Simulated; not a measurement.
## Geometry relaxation of HF

System: HF.
Method: RKS PBE0-D4/def2-TZVP.

Figures and captions count atoms from 1; the log counts them from 0 in places.

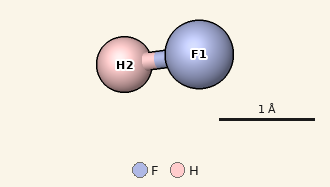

Fig. 1: The starting structure (ball-and-stick view, seen at a tilt; atoms are numbered from 1 in the order of the input). Bond lengths as drawn: F–H 0.94 Å.

**Input**
```yaml
crystal:
  periodic: [false, false, false]
  atoms:
    - {symbol: F, position_ang: [-1.019069, -1.147946, -1.868263]}
    - {symbol: H, position_ang: [-0.737015, -0.815076, -1.035668]}
basis:
  gaussian: {orbitals: def2-TZVP}
hamiltonian: {xc: pbe0, dispersion: d4}
relax: {f_tol: 0.005, max_steps: 200}
```

Launch command:
```bash
dft run in.yaml --threads 4 --pin off --events-out ev --progress --plain --max-ram 9574MiB
```

**Log**
```
Functional definition: PBE0
  name "PBE0"
  cite "Adamo & Barone, J. Chem. Phys. 110, 6158 (1999) doi:10.1063/1.478522"
  cite "Perdew, Burke & Ernzerhof, Phys. Rev. Lett. 77, 3865 (1996) doi:10.1103/PhysRevLett.77.3865"
  parent pbe
  parameter a = 0.25
  parameter kappa = 0.804
  parameter beta = 0.06672455060314922
  exchange = (1 - a)*pbe_x(kappa = kappa, mu = beta*pi^2/3) + a*exact_x
  correlation = pbe_c(beta = beta)
200 factors; their error is unknown
mean field evaluation 1: about -2730.4079 eV, gradient 3.1e1 eV
mean field evaluation 2: about -2729.0739 eV, gradient 4.6e1 eV
mean field evaluation 4: about -2731.7775 eV, gradient 1.3e-1 eV
mean field evaluation 8: about -2731.7902 eV, gradient 1.1e-2 eV
mean field -2731.79019757 eV, -100.3914380867 hartree, gradient 6.8e-6 eV, S^2 0.000000; 0 other end points of the search recorded, 0 dependent functions left out
the calculation of the forces begins
reference -2731.79020629 eV, -100.3914384073 hartree; 5, 5 occupied and 32, 32 virtual orbitals, 200 factors
relax step   1: F+E_penalty+E_count = -2731.79171739 eV  Δ(F+E_penalty+E_count) = +0.000e0 eV  max|allowed force component| = 9.976e-1 eV/Å  Δτ_max = 0.0000 Å  (21 SCF iters, accepted)
these checks for a lower state are left out or cut short: starts, cluster_reference, orbital_swaps, neighbouring_geometries, increment
200 factors; their error is unknown
mean field evaluation 16: about -2731.7885 eV, gradient 2.6e-3 eV
mean field -2731.80115636 eV, -100.3918408148 hartree, gradient 2.4e-5 eV, S^2 0.000000; 0 other end points of the search recorded, 0 dependent functions left out
the calculation of the forces begins
reference -2731.80116486 eV, -100.3918411272 hartree; 5, 5 occupied and 32, 32 virtual orbitals, 200 factors
relax step   2: F+E_penalty+E_count = -2731.80267104 eV  Δ(F+E_penalty+E_count) = -1.095e-2 eV  max|allowed force component| = 2.249e-1 eV/Å  Δτ_max = 0.0078 Å  (25 SCF iters, accepted)
these checks for a lower state are left out or cut short: starts, cluster_reference, orbital_swaps, neighbouring_geometries, increment
200 factors; their error is unknown
mean field -2731.80169851 eV, -100.3918607387 hartree, gradient 2.5e-5 eV, S^2 0.000000; 0 other end points of the search recorded, 0 dependent functions left out
the calculation of the forces begins
reference -2731.80170695 eV, -100.3918610486 hartree; 5, 5 occupied and 32, 32 virtual orbitals, 200 factors
relax step   3: F+E_penalty+E_count = -2731.80321173 eV  Δ(F+E_penalty+E_count) = -5.407e-4 eV  max|allowed force component| = 1.207e-2 eV/Å  Δτ_max = 0.0022 Å  (25 SCF iters, accepted)
these checks for a lower state are left out or cut short: starts, cluster_reference, orbital_swaps, neighbouring_geometries, increment
200 factors; their error is unknown
mean field evaluation 32: about -2731.7890 eV, gradient 2.0e-5 eV
mean field -2731.80169941 eV, -100.3918607716 hartree, gradient 2.5e-5 eV, S^2 0.000000; 0 other end points of the search recorded, 0 dependent functions left out
the calculation of the forces begins
reference -2731.80170785 eV, -100.3918610818 hartree; 5, 5 occupied and 32, 32 virtual orbitals, 200 factors
relax step   4: F+E_penalty+E_count = -2731.80321275 eV  Δ(F+E_penalty+E_count) = -1.012e-6 eV  max|allowed force component| = 6.999e-3 eV/Å  Δτ_max = 0.0002 Å  (25 SCF iters, accepted)
these checks for a lower state are left out or cut short: starts, cluster_reference, orbital_swaps, neighbouring_geometries, increment
200 factors; their error is unknown
mean field -2731.80169997 eV, -100.3918607921 hartree, gradient 2.5e-5 eV, S^2 0.000000; 0 other end points of the search recorded, 0 dependent functions left out
the calculation of the forces begins
reference -2731.80170840 eV, -100.3918611022 hartree; 5, 5 occupied and 32, 32 virtual orbitals, 200 factors
relax step   5: F+E_penalty+E_count = -2731.80321326 eV  Δ(F+E_penalty+E_count) = -5.146e-7 eV  max|allowed force component| = 2.524e-6 eV/Å  Δτ_max = 0.0001 Å  (25 SCF iters, accepted)
200 factors; their error is unknown
mean field evaluation 64: about -2731.8017 eV, gradient 1.7e-4 eV
```

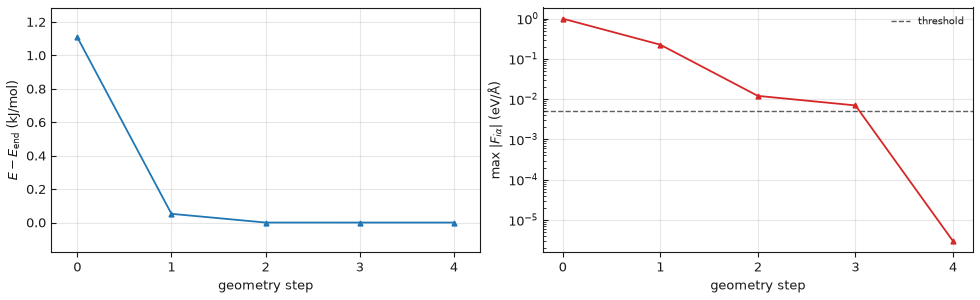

Fig. 2: Progress of the relaxation, step by step (the first geometry is step 0 here and step 1 in the log). The largest moves after the best rigid fit, 0.010 Å, are those of F1 and H2. Largest moves by element: H 0.010 Å, F 0.010 Å. Among the contacts that change: F1–H2 0.940 → 0.920 Å. The energy falls by 1.11 kJ/mol in 4 geometry steps. Largest force component: 1 eV/Å at the start, under 0.0001 eV/Å at the end. (Atoms are counted from 1 in the order of the input.)

```
mean field -2731.80169997 eV, -100.3918607921 hartree, gradient 2.5e-5 eV, S^2 0.000000; 1 other end points of the search recorded, 0 dependent functions left out
the calculation of the forces begins
reference -2731.80170840 eV, -100.3918611022 hartree; 5, 5 occupied and 32, 32 virtual orbitals, 200 factors
Total energy: -2731.80322170 eV, -100.3919167147 hartree
Atom 0 at    -1.016079    -1.144417    -1.859436 Å, force     0.000001     0.000001     0.000003 eV/Å
Atom 1 at    -0.740005    -0.818605    -1.044495 Å, force    -0.000001    -0.000001    -0.000003 eV/Å
Dipole moment:     0.120272     0.141941     0.355032 e Å
```

**Trajectory as extended XYZ (Å, eV, eV/Å), 5 frames, from step=1 to step=5**
```
2
Properties=species:S:1:pos:R:3:forces:R:3 step=1 energy=-2731.79172
F    -1.0191   -1.1479   -1.8683    0.3379   0.3988   0.9976
H    -0.7370   -0.8151   -1.0357   -0.3379  -0.3988  -0.9976
2
Properties=species:S:1:pos:R:3:forces:R:3 step=2 energy=-2731.80267
F    -1.0167   -1.1452   -1.8613    0.0762   0.0899   0.2249
H    -0.7394   -0.8179   -1.0426   -0.0762  -0.0899  -0.2249
2
Properties=species:S:1:pos:R:3:forces:R:3 step=3 energy=-2731.80321
F    -1.0160   -1.1444   -1.8593   -0.0041  -0.0048  -0.0121
H    -0.7400   -0.8186   -1.0446    0.0041   0.0048   0.0121
2
Properties=species:S:1:pos:R:3:forces:R:3 step=4 energy=-2731.80321
F    -1.0161   -1.1444   -1.8595    0.0024   0.0028   0.0070
H    -0.7400   -0.8186   -1.0444   -0.0024  -0.0028  -0.0070
2
Properties=species:S:1:pos:R:3:forces:R:3 step=5 energy=-2731.80321
F    -1.0161   -1.1444   -1.8594    0.0000   0.0000   0.0000
H    -0.7400   -0.8186   -1.0445    0.0000   0.0000   0.0000
```

**Results in brief**

```tsv
quantity	value
outcome	converged
total energy	−2731.8032 eV
mean-field energy	−2731.8017 eV
dispersion energy	−0.0015 eV
SCF solution under orbital rotations	stable
largest force (length of the vector) at the end	under 0.001 eV/Å
dipole moment	1.93 D
hardware	4 threads of Intel Xeon @ 2.50GHz, 180 GiB of memory available, shared host
wall time	1.5 s (CPU time 3.1 s)
peak memory	0.46 GiB
```
